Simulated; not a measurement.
# Band structure of CuAu

CuAu (space group P4/mmm, No. 123), a = 2.811 Å and c = 3.685 Å. The bands below were taken from an RPBE calculation by the program (a plane-wave cutoff of 420 eV and 14 × 14 × 10 k-points). Dots are the computed points. Zero is the Fermi level.

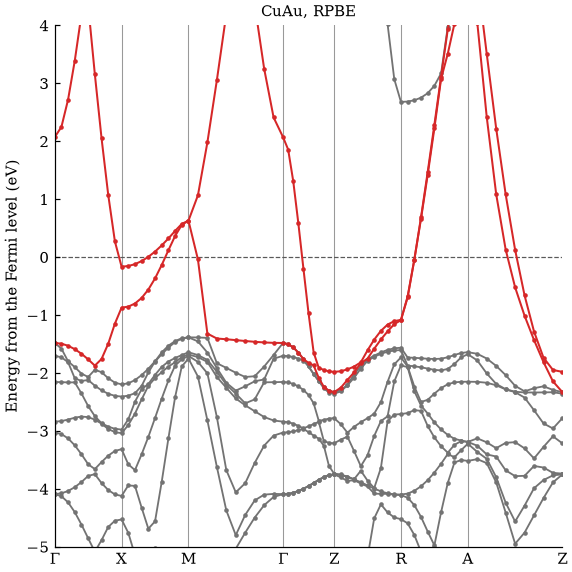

Two bands cross the Fermi level on these lines, so there is no gap. The lowest of them runs from −2.33 eV at Z to 5.37 eV at A. Another, higher up, runs from −1.98 eV at Z to 5.61 eV between Γ and M (about 40 % of the way from Γ). Spin–orbit coupling is left out; with Au in the crystal it would split and shift some of these bands, gaps included.

The run (SCF, bands and DOS, RPBE, CuAu, 2 atoms, k-mesh 14×14×10, cutoff 420 eV, dense mesh 24×24×18) took 14 s on 2 threads of Arm Neoverse V2, shared host.
